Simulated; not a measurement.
**ClFH3NSSi2: a spread of methods and bases**

Aim: run ClFH3NSSi2 under a spread of inputs, and see what each costs and gives.

The runs use an electronic-structure code, Gaussian basis; the settings change from run to run.

## 1. The geometry

The structure was relaxed beforehand with PBE0-D4 in a triple-zeta def2 set.

SMILES `N[Si@@H]1S[Si@]1(F)Cl`, 9 atoms, charge 0, spin multiplicity 1.

Atoms are counted from 1 here; the program's logs count them from 0.

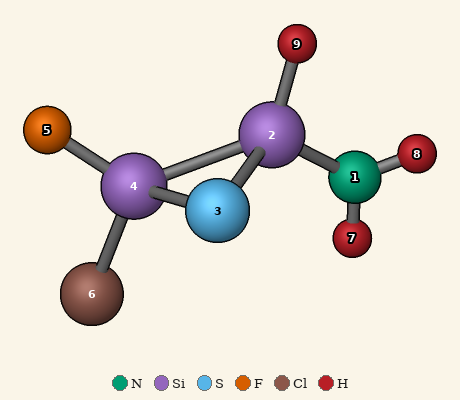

The structure; nitrogen teal, silicon purple, sulfur blue, fluorine orange, chlorine brown, hydrogen red; atoms are numbered from 1 in the order of the file.

## 2. r2SCAN50/6-31G*

Options: a point charge of -1.00 e beside it.

The input, in.yaml:

```yaml
crystal:
  periodic: [false, false, false]
  atoms:
    - {symbol: N, position_ang: [1.071918, -1.441417, 0.503385]}
    - {symbol: Si, position_ang: [0.712278, 0.191173, 0.230232]}
    - {symbol: S, position_ang: [-0.948983, 1.160632, 1.301975]}
    - {symbol: Si, position_ang: [-1.118865, 0.943338, -0.785601]}
    - {symbol: F, position_ang: [-1.240793, 2.288024, -1.623098]}
    - {symbol: Cl, position_ang: [-2.625761, -0.254116, -1.460193]}
    - {symbol: H, position_ang: [0.375024, -2.165867, 0.457362]}
    - {symbol: H, position_ang: [1.886509, -1.717639, 1.026151]}
    - {symbol: H, position_ang: [1.977072, 0.949673, 0.332887]}
basis:
  gaussian: {orbitals: "6-31G*", point_charges: [{charge: -1.00, position_ang: [6.070, 0.296, -0.232]}]}
hamiltonian: {xc: {name: r2SCAN50}}
output: {forces: true}
```

Launch:

```console
$ dft run in.yaml --threads 4 --pin off --events-out ev --progress --plain --max-ram 10444MiB
```

Output:

```text
Functional definition: r2SCAN50
  name "r2SCAN50"
  cite "Bursch, Neugebauer, Ehlert & Grimme, J. Chem. Phys. 156, 134105 (2022) doi:10.1063/5.0086040"
  cite "Furness, Kaplan, Ning, Perdew & Sun, J. Phys. Chem. Lett. 11, 8208 (2020) doi:10.1021/acs.jpclett.0c02405"
  cite "Furness, Kaplan, Ning, Perdew & Sun, J. Phys. Chem. Lett. 11, 9248 (2020) doi:10.1021/acs.jpclett.0c03077"
  parent r2scan
  parameter a = 0.5
  parameter k0 = 0.174
  parameter k1 = 0.065
  parameter a1 = 4.9479
  exchange = (1 - a)*r2scan_x(k0 = k0, k1 = k1, a1 = a1) + a*exact_x
  correlation = r2scan_c
1019 factors; integrals over basis functions are off by at most 1.1e-3 eV
mean field evaluation 1: about -43361.3585 eV, gradient 4.6e1 eV
mean field evaluation 2: about -43361.3708 eV, gradient 4.6e1 eV
mean field evaluation 4: about -43365.3146 eV, gradient 1.1e0 eV
mean field evaluation 8: about -43365.3749 eV, gradient 8.5e-2 eV
mean field evaluation 16: about -43365.3749 eV, gradient 4.1e-5 eV
mean field -43365.37492270 eV, -1593.6481343024 hartree, gradient 4.2e-5 eV, S^2 0.000000; 0 other end points of the search recorded, 0 dependent functions left out
the calculation of the forces begins
reference -43365.37492898 eV, -1593.6481345332 hartree; 40, 40 occupied and 72, 72 virtual orbitals, 1019 factors
Total energy: -43365.37492898 eV, -1593.6481345332 hartree
Atom 0 at     1.071918    -1.441417     0.503385 Å, force    -0.391130    -0.167666     0.096411 eV/Å
Atom 1 at     0.712278     0.191173     0.230232 Å, force     0.694113    -0.036000     0.082951 eV/Å
Atom 2 at    -0.948983     1.160632     1.301975 Å, force    -0.169815     0.007271    -0.247175 eV/Å
Atom 3 at    -1.118865     0.943338    -0.785601 Å, force     0.351594    -0.007093     0.418126 eV/Å
Atom 4 at    -1.240793     2.288024    -1.623098 Å, force    -0.077019    -0.005870    -0.039086 eV/Å
Atom 5 at    -2.625761    -0.254116    -1.460193 Å, force    -0.135225    -0.035878    -0.048843 eV/Å
Atom 6 at     0.375024    -2.165867     0.457362 Å, force     0.216642     0.181274    -0.000436 eV/Å
Atom 7 at     1.886509    -1.717639     1.026151 Å, force    -0.045603     0.162970    -0.218571 eV/Å
Atom 8 at     1.977072     0.949673     0.332887 Å, force    -0.345652    -0.065836    -0.077673 eV/Å
Dipole moment:     0.906300    -0.567538     0.123561 e Å
```

Run time: 1.9 s. Hardware: 4 threads of Intel Xeon 6975P-C, shared host; peak memory 0.29 GiB.

Largest force 0.700 eV/Å, dipole 5.17 D.

## 3. B97M-V/STO-3G

Edit in.yaml of step 2 so:

```diff
@@ -13,4 +13,3 @@
 basis:
-  gaussian: {orbitals: "6-31G*", point_charges: [{charge: -1.00, position_ang: [6.070, 0.296, -0.232]}]}
-hamiltonian: {xc: {name: r2SCAN50}}
-output: {forces: true}
+  gaussian: {orbitals: STO-3G}
+hamiltonian: {xc: {name: B97M-V}}
```

Same command.

Output:

```text
Functional definition: B97M-V
  name "B97M-V"
  cite "Mardirossian & Head-Gordon, J. Chem. Phys. 142, 074111 (2015) doi:10.1063/1.4907719"
  cite "Becke, J. Chem. Phys. 107, 8554 (1997) doi:10.1063/1.475007"
  cite "Vydrov & Van Voorhis, J. Chem. Phys. 133, 244103 (2010) doi:10.1063/1.3521275"
  # Of w^i u^j: cxij and so on, Table III.
  parameter cx00 = 1.000
  parameter cx01 = 1.308
  parameter cx02 = 1.901
  parameter cx10 = 0.416
  parameter cx11 = 3.070
  parameter css00 = 1.000
  parameter css02 = -1.855
  parameter css10 = -5.668
  parameter css32 = -20.497
  parameter css42 = -20.364
  parameter cos00 = 1.000
  parameter cos01 = 1.573
  parameter cos03 = -6.298
  parameter cos10 = 2.535
  parameter cos32 = -6.427
  parameter b = 6.0
  parameter c = 0.01
  gx(w, u) = cx00 + cx01*u + cx02*u^2 + (cx10 + cx11*u)*w
  gss(w, u) = css00 + css02*u^2 + css10*w + (css32*w^3 + css42*w^4)*u^2
  gos(w, u) = cos00 + cos01*u + cos03*u^3 + cos10*w + cos32*w^3*u^2
  exchange = spin_sum(e_x_unif_s*gx(b97_w, b97_u_x))
  correlation = spin_sum(e_c_pw_mod_same_spin*gss(b97_w, b97_u_same))
      + integral(e_c_pw_mod_opposite_spin*gos(b97_w_opposite, b97_u_opposite)) + vv10(b, c)
568 factors; integrals over basis functions are off by at most 2.8e-5 eV
mean field evaluation 1: about -42865.0546 eV, gradient 3.5e1 eV
mean field evaluation 2: about -42856.8312 eV, gradient 6.1e1 eV
mean field evaluation 4: about -42869.6152 eV, gradient 3.4e0 eV
mean field evaluation 8: about -42869.6289 eV, gradient 7.6e-2 eV
mean field -42869.62895701 eV, -1575.4298060918 hartree, gradient 1.7e-5 eV, S^2 0.000000; 0 other end points of the search recorded, 0 dependent functions left out
reference -42869.62899054 eV, -1575.4298073243 hartree; 40, 40 occupied and 9, 9 virtual orbitals, 568 factors
Total energy: -42869.62899054 eV, -1575.4298073243 hartree
```

Run time: 1.2 s. Hardware: 4 threads of Intel Xeon 6975P-C, shared host.

## 4. B97/6-31G*

This run has multiplicity 3, restricted open-shell orbitals, atoms shaken by 0.03 Å.

The input, in.yaml:

```yaml
crystal:
  periodic: [false, false, false]
  atoms:
    - {symbol: N, position_ang: [1.082546, -1.480842, 0.483331]}
    - {symbol: Si, position_ang: [0.709478, 0.163290, 0.230650]}
    - {symbol: S, position_ang: [-0.942938, 1.150606, 1.309040]}
    - {symbol: Si, position_ang: [-1.119868, 0.904722, -0.713268]}
    - {symbol: F, position_ang: [-1.211869, 2.345115, -1.683004]}
    - {symbol: Cl, position_ang: [-2.670215, -0.287115, -1.447416]}
    - {symbol: H, position_ang: [0.385326, -2.183534, 0.487124]}
    - {symbol: H, position_ang: [1.877173, -1.686072, 1.013169]}
    - {symbol: H, position_ang: [1.972762, 0.978870, 0.384401]}
basis:
  gaussian: {orbitals: "6-31G*"}
magnetization: {spin_polarized: false, initial_magnetization: 2}
hamiltonian: {xc: {name: B97}}
```

Same command.

Output:

```text
Functional definition: B97
  name "B97"
  cite "Becke, J. Chem. Phys. 107, 8554 (1997) doi:10.1063/1.475007"
  parameter cx = 0.1943
  parameter cx0 = 0.8094
  parameter cx1 = 0.5073
  parameter cx2 = 0.7481
  parameter css0 = 0.1737
  parameter css1 = 2.3487
  parameter css2 = -2.4868
  parameter cos0 = 0.9454
  parameter cos1 = 0.7471
  parameter cos2 = -4.5961
  exchange = spin_sum(e_x_unif_s*poly(b97_u_x, cx0, cx1, cx2)) + cx*exact_x
  correlation = spin_sum(e_c_pw_same_spin*poly(b97_u_same, css0, css1, css2))
      + integral(e_c_pw_opposite_spin*poly(b97_u_opposite, cos0, cos1, cos2))
1017 factors; integrals over basis functions are off by at most 1.1e-3 eV
mean field evaluation 1: about -43352.2719 eV, gradient 6.1e1 eV
mean field evaluation 2: about -43352.4817 eV, gradient 6.1e1 eV
mean field evaluation 4: about -43357.3785 eV, gradient 2.3e1 eV
mean field evaluation 8: about -43359.8785 eV, gradient 1.2e0 eV
mean field evaluation 16: about -43359.9230 eV, gradient 3.3e-1 eV
mean field evaluation 32: about -43359.9248 eV, gradient 7.7e-5 eV
mean field evaluation 64: about -43359.8243 eV, gradient 1.3e0 eV
mean field evaluation 96: about -43352.1347 eV, gradient 5.9e1 eV
mean field -43359.92481621 eV, -1593.4478465830 hartree, gradient 8.1e-6 eV, S^2 2.000000; 9 other end points of the search recorded, 0 dependent functions left out
reference -43359.92484892 eV, -1593.4478477851 hartree; 41, 39 occupied and 71, 73 virtual orbitals, 1017 factors
Total energy: -43359.92484892 eV, -1593.4478477851 hartree
```

It took 11 s on 4 threads of Intel Xeon 6975P-C, shared host; peak memory 0.61 GiB.

## 5. PBE/STO-3G

This run has charge +1, multiplicity 2, finite nuclei, D4 dispersion.

The input, in.yaml:

```yaml
crystal:
  periodic: [false, false, false]
  atoms:
    - {symbol: N, position_ang: [1.071918, -1.441417, 0.503385]}
    - {symbol: Si, position_ang: [0.712278, 0.191173, 0.230232]}
    - {symbol: S, position_ang: [-0.948983, 1.160632, 1.301975]}
    - {symbol: Si, position_ang: [-1.118865, 0.943338, -0.785601]}
    - {symbol: F, position_ang: [-1.240793, 2.288024, -1.623098]}
    - {symbol: Cl, position_ang: [-2.625761, -0.254116, -1.460193]}
    - {symbol: H, position_ang: [0.375024, -2.165867, 0.457362]}
    - {symbol: H, position_ang: [1.886509, -1.717639, 1.026151]}
    - {symbol: H, position_ang: [1.977072, 0.949673, 0.332887]}
basis:
  gaussian: {orbitals: STO-3G, nuclear_model: gaussian}
total_charge: 1
magnetization: {spin_polarized: true, initial_magnetization: 1}
hamiltonian: {xc: {name: PBE}, dispersion: d4}
output: {forces: true}
```

The command is unchanged.

Output:

```text
Functional definition: PBE
  name "PBE"
  cite "Perdew, Burke & Ernzerhof, Phys. Rev. Lett. 77, 3865 (1996) doi:10.1103/PhysRevLett.77.3865"
  parent pbe
  parameter kappa = 0.804
  parameter beta = 0.06672455060314922
  exchange = pbe_x(kappa = kappa, mu = beta*pi^2/3)
  correlation = pbe_c(beta = beta)
568 factors; integrals over basis functions are off by at most 2.8e-5 eV
mean field evaluation 1: about -42835.8340 eV, gradient 3.2e1 eV
mean field evaluation 2: about -42787.1116 eV, gradient 9.4e1 eV
mean field evaluation 4: about -42841.0173 eV, gradient 1.9e1 eV
mean field evaluation 8: about -42843.9756 eV, gradient 1.8e0 eV
mean field evaluation 16: about -42843.9748 eV, gradient 1.4e-3 eV
mean field evaluation 32: about -42843.4069 eV, gradient 4.8e0 eV
mean field -42843.97481370 eV, -1574.4870337143 hartree, gradient 1.2e-5 eV, S^2 0.752311; 6 other end points of the search recorded, 0 dependent functions left out
the calculation of the forces begins
reference -42843.97483724 eV, -1574.4870345794 hartree; 40, 39 occupied and 9, 10 virtual orbitals, 568 factors
Total energy: -42844.28068765 eV, -1574.4982743746 hartree
Atom 0 at     1.071918    -1.441417     0.503385 Å, force    -0.644243     1.496107    -0.633736 eV/Å
Atom 1 at     0.712278     0.191173     0.230232 Å, force     1.503458     1.146973     0.832249 eV/Å
Atom 2 at    -0.948983     1.160632     1.301975 Å, force     0.241372    -0.411320     0.566779 eV/Å
Atom 3 at    -1.118865     0.943338    -0.785601 Å, force    -0.623660    -0.145391     0.274686 eV/Å
Atom 4 at    -1.240793     2.288024    -1.623098 Å, force     0.266483     1.795027    -1.219313 eV/Å
Atom 5 at    -2.625761    -0.254116    -1.460193 Å, force    -0.959945    -1.130746    -0.488863 eV/Å
Atom 6 at     0.375024    -2.165867     0.457362 Å, force    -1.501720    -1.780013     0.007866 eV/Å
Atom 7 at     1.886509    -1.717639     1.026151 Å, force     2.042136    -0.771871     0.852114 eV/Å
Atom 8 at     1.977072     0.949673     0.332887 Å, force    -0.323881    -0.198767    -0.191782 eV/Å
Dipole moment:     1.129490    -0.311289     0.475211 e Å
```

Wall time 1.1 s (4 threads of Intel Xeon 6975P-C, shared host).

Largest force 2.344 eV/Å, ⟨S²⟩ 0.752.

## 6. SVWN5/cc-pVDZ

This run has charge +1, multiplicity 2, atoms shaken by 0.15 Å, density fitting with def2-universal-jkfit.

The input, in.yaml:

```yaml
crystal:
  periodic: [false, false, false]
  atoms:
    - {symbol: N, position_ang: [1.140887, -1.432215, 0.429512]}
    - {symbol: Si, position_ang: [0.838155, -0.023440, 0.109915]}
    - {symbol: S, position_ang: [-0.928363, 1.163651, 1.326621]}
    - {symbol: Si, position_ang: [-1.391194, 0.917397, -0.770266]}
    - {symbol: F, position_ang: [-1.519806, 2.309502, -1.923085]}
    - {symbol: Cl, position_ang: [-2.762577, -0.228114, -1.377135]}
    - {symbol: H, position_ang: [0.312493, -1.978014, 0.553000]}
    - {symbol: H, position_ang: [1.899598, -1.621763, 0.943712]}
    - {symbol: H, position_ang: [1.883515, 1.197989, 0.421343]}
basis:
  gaussian: {orbitals: cc-pVDZ, fitting: {mean_field: def2-universal-jkfit}}
total_charge: 1
magnetization: {spin_polarized: true, initial_magnetization: 1}
hamiltonian: {xc: {name: SVWN5}}
output: {forces: true}
```

Launched as before.

Output:

```text
Functional definition: SVWN5
  name "SVWN5"
  cite "Dirac, Proc. Camb. Phil. Soc. 26, 376 (1930) doi:10.1017/S0305004100016108"
  cite "Slater, Phys. Rev. 81, 385 (1951) doi:10.1103/PhysRev.81.385"
  cite "Vosko, Wilk & Nusair, Can. J. Phys. 58, 1200 (1980) doi:10.1139/p80-159"
  exchange = slater_x
  correlation = vwn5_c
720 factors; integrals over basis functions are off by at most 3.9e-1 eV
mean field evaluation 1: about -43175.8272 eV, gradient 6.7e1 eV
mean field evaluation 2: about -42990.6528 eV, gradient 1.9e2 eV
mean field evaluation 4: about -43190.3320 eV, gradient 2.1e1 eV
mean field evaluation 8: about -43192.6208 eV, gradient 6.9e-1 eV
mean field evaluation 16: about -43192.6260 eV, gradient 8.9e-4 eV
mean field evaluation 32: about -43192.5486 eV, gradient 2.7e0 eV
mean field -43192.62596586 eV, -1587.2997272319 hartree, gradient 1.1e-5 eV, S^2 0.751191; 3 other end points of the search recorded, 0 dependent functions left out
the calculation of the forces begins
reference -43192.62599991 eV, -1587.2997284833 hartree; 40, 39 occupied and 75, 76 virtual orbitals, 720 factors
Total energy: -43192.62599991 eV, -1587.2997284833 hartree
Atom 0 at     1.140887    -1.432215     0.429512 Å, force    -1.562546    -7.697490    -0.437732 eV/Å
Atom 1 at     0.838155    -0.023440     0.109915 Å, force    -2.163557    13.931129    -1.430827 eV/Å
Atom 2 at    -0.928363     1.163651     1.326621 Å, force     0.217432    -0.817702    -2.012377 eV/Å
Atom 3 at    -1.391194     0.917397    -0.770266 Å, force     2.189456     5.305317    -0.165144 eV/Å
Atom 4 at    -1.519806     2.309502    -1.923085 Å, force     0.776854    -2.999678     2.779238 eV/Å
Atom 5 at    -2.762577    -0.228114    -1.377135 Å, force    -2.448081    -2.451720    -1.063800 eV/Å
Atom 6 at     0.312493    -1.978014     0.553000 Å, force    -0.713956    -1.707531     0.325299 eV/Å
Atom 7 at     1.899598    -1.621763     0.943712 Å, force     4.405517    -1.939465     2.782897 eV/Å
Atom 8 at     1.883515     1.197989     0.421343 Å, force    -0.701119    -1.622860    -0.777554 eV/Å
Dipole moment:     0.964090    -0.983421     0.539971 e Å
```

Wall time 0.85 s (4 threads of Intel Xeon 6975P-C, shared host).

Largest force 14.171 eV/Å, ⟨S²⟩ 0.751.

## 7. revPBE0/pcseg-2

Set apart from the defaults: a grid of angular degree 23, relativity set to scalar.

The input, in.yaml:

```yaml
crystal:
  periodic: [false, false, false]
  atoms:
    - {symbol: N, position_ang: [1.071918, -1.441417, 0.503385]}
    - {symbol: Si, position_ang: [0.712278, 0.191173, 0.230232]}
    - {symbol: S, position_ang: [-0.948983, 1.160632, 1.301975]}
    - {symbol: Si, position_ang: [-1.118865, 0.943338, -0.785601]}
    - {symbol: F, position_ang: [-1.240793, 2.288024, -1.623098]}
    - {symbol: Cl, position_ang: [-2.625761, -0.254116, -1.460193]}
    - {symbol: H, position_ang: [0.375024, -2.165867, 0.457362]}
    - {symbol: H, position_ang: [1.886509, -1.717639, 1.026151]}
    - {symbol: H, position_ang: [1.977072, 0.949673, 0.332887]}
basis:
  gaussian: {orbitals: pcseg-2, final_grid: {core_spheres: 8, valence_spheres: 7, degree: 23}}
hamiltonian: {xc: {name: revPBE0}, pseudopotentials: {relativity: scalar}}
output: {forces: true}
```

Launched as before.

Output:

```text
Functional definition: revPBE0
  name "revPBE0"
  cite "Zhang & Yang, Phys. Rev. Lett. 80, 890 (1998) doi:10.1103/PhysRevLett.80.890"
  cite "Adamo & Barone, J. Chem. Phys. 110, 6158 (1999) doi:10.1063/1.478522"
  cite "Perdew, Burke & Ernzerhof, Phys. Rev. Lett. 77, 3865 (1996) doi:10.1103/PhysRevLett.77.3865"
  parameter a = 0.25
  parameter kappa = 1.245
  parameter beta = 0.06672455060314922
  exchange = (1 - a)*pbe_x(kappa = kappa, mu = beta*pi^2/3) + a*exact_x
  correlation = pbe_c(beta = beta)
1605 factors; their error is unknown
mean field evaluation 1: about -43454.8886 eV, gradient 6.5e1 eV
mean field evaluation 2: about -43444.5172 eV, gradient 9.2e1 eV
mean field evaluation 4: about -43462.4115 eV, gradient 4.2e0 eV
mean field evaluation 8: about -43462.4591 eV, gradient 1.0e-1 eV
mean field evaluation 16: about -43462.6577 eV, gradient 3.1e-4 eV
mean field -43462.65766071 eV, -1597.2232089836 hartree, gradient 4.7e-5 eV, S^2 0.000000; 0 other end points of the search recorded, 0 dependent functions left out
the calculation of the forces begins
reference -43462.65770981 eV, -1597.2232107880 hartree; 40, 40 occupied and 198, 198 virtual orbitals, 1605 factors
Total energy: -43462.65770981 eV, -1597.2232107880 hartree
Relativity: scalar
Atom 0 at     1.071918    -1.441417     0.503385 Å, force     0.021394    -0.087330     0.000660 eV/Å
Atom 1 at     0.712278     0.191173     0.230232 Å, force     0.048087     0.072525     0.051643 eV/Å
Atom 2 at    -0.948983     1.160632     1.301975 Å, force     0.001421     0.024039     0.011118 eV/Å
Atom 3 at    -1.118865     0.943338    -0.785601 Å, force    -0.034142     0.006983     0.023925 eV/Å
Atom 4 at    -1.240793     2.288024    -1.623098 Å, force     0.018290     0.045344    -0.029798 eV/Å
Atom 5 at    -2.625761    -0.254116    -1.460193 Å, force    -0.051958    -0.042007    -0.038433 eV/Å
Atom 6 at     0.375024    -2.165867     0.457362 Å, force     0.050104     0.005095     0.014973 eV/Å
Atom 7 at     1.886509    -1.717639     1.026151 Å, force    -0.034570    -0.015236    -0.018248 eV/Å
Atom 8 at     1.977072     0.949673     0.332887 Å, force    -0.018627    -0.009413    -0.015841 eV/Å
Dipole moment:     0.512958    -0.518765     0.156659 e Å
```

It took 2.6 s on 4 threads of Intel Xeon 6975P-C, shared host; peak memory 0.81 GiB.

Largest force 0.101 eV/Å, dipole 3.58 D.

## 8. wB97M-V/STO-3G

This run has high accuracy.

Edit in.yaml of step 7 so:

```diff
@@ -13,4 +13,5 @@
 basis:
-  gaussian: {orbitals: pcseg-2, final_grid: {core_spheres: 8, valence_spheres: 7, degree: 23}}
-hamiltonian: {xc: {name: revPBE0}, pseudopotentials: {relativity: scalar}}
+  gaussian: {orbitals: STO-3G}
+hamiltonian: {xc: {name: wB97M-V}}
+accuracy: high
 output: {forces: true}
```

Launched as before.

Output:

```text
Functional definition: wB97M-V
  name "wB97M-V"
  cite "Mardirossian & Head-Gordon, J. Chem. Phys. 144, 214110 (2016) doi:10.1063/1.4952647"
  cite "Becke, J. Chem. Phys. 107, 8554 (1997) doi:10.1063/1.475007"
  cite "Vydrov & Van Voorhis, J. Chem. Phys. 133, 244103 (2010) doi:10.1063/1.3521275"
  # Of w^i u^j: cxij and so on, Table III.
  parameter omega = 0.3/bohr
  parameter cx = 0.15
  parameter cx01 = 1.007
  parameter cx10 = 0.259
  parameter css00 = 0.443
  parameter css04 = -1.437
  parameter css10 = -4.535
  parameter css20 = -3.390
  parameter css43 = 4.278
  parameter cos00 = 1.000
  parameter cos10 = 1.358
  parameter cos20 = 2.924
  parameter cos21 = -8.812
  parameter cos60 = -1.390
  parameter cos61 = 9.142
  parameter b = 6.0
  parameter c = 0.01
  gx(w, u) = 1 - cx + cx01*u + cx10*w
  gss(w, u) = css00 + css04*u^4 + css10*w + css20*w^2 + css43*w^4*u^3
  gos(w, u) = cos00 + cos10*w + (cos20 + cos21*u)*w^2 + (cos60 + cos61*u)*w^6
  exchange = spin_sum(e_x_unif_sr(omega)*gx(b97_w, b97_u_x)) + cx*exact_x_sr(omega) + exact_x_lr(omega)
  correlation = spin_sum(e_c_pw_mod_same_spin*gss(b97_w, b97_u_same))
      + integral(e_c_pw_mod_opposite_spin*gos(b97_w_opposite, b97_u_opposite)) + vv10(b, c)
1041 factors; integrals over basis functions are off by at most 3.5e-8 eV
295 factors; integrals over basis functions are off by at most 7.0e-10 eV
mean field evaluation 1: about -42871.6544 eV, gradient 3.5e1 eV
mean field evaluation 2: about -42875.0143 eV, gradient 2.4e1 eV
mean field evaluation 4: about -42877.0063 eV, gradient 6.5e-1 eV
mean field evaluation 8: about -42876.9715 eV, gradient 1.2e-2 eV
mean field evaluation 16: about -42876.9715 eV, gradient 2.3e-6 eV
mean field -42876.97146642 eV, -1575.6996383359 hartree, gradient 8.3e-8 eV, S^2 0.000000; 0 other end points of the search recorded, 0 dependent functions left out
the calculation of the forces begins
reference -42876.97146943 eV, -1575.6996384465 hartree; 40, 40 occupied and 9, 9 virtual orbitals, 1041 factors
Total energy: -42876.97146943 eV, -1575.6996384465 hartree
Atom 0 at     1.071918    -1.441417     0.503385 Å, force    -0.104945     0.719882    -0.644569 eV/Å
Atom 1 at     0.712278     0.191173     0.230232 Å, force    -0.465565     1.678250     0.311116 eV/Å
Atom 2 at    -0.948983     1.160632     1.301975 Å, force     0.625554    -0.431338    -0.351932 eV/Å
Atom 3 at    -1.118865     0.943338    -0.785601 Å, force     1.836181    -0.636608     1.889627 eV/Å
Atom 4 at    -1.240793     2.288024    -1.623098 Å, force    -0.071509     1.581261    -1.057909 eV/Å
Atom 5 at    -2.625761    -0.254116    -1.460193 Å, force    -1.238920    -1.130642    -0.607518 eV/Å
Atom 6 at     0.375024    -2.165867     0.457362 Å, force    -0.800468    -0.920623     0.006362 eV/Å
Atom 7 at     1.886509    -1.717639     1.026151 Å, force     0.948313    -0.386566     0.644230 eV/Å
Atom 8 at     1.977072     0.949673     0.332887 Å, force    -0.728641    -0.473616    -0.189408 eV/Å
Dipole moment:     0.710355    -0.097297     0.121595 e Å
```

Wall time 9.5 s (4 threads of Intel Xeon 6975P-C, shared host); peak memory 0.56 GiB.

Largest force 2.711 eV/Å, dipole 3.49 D.

[end of part 1 of 2]
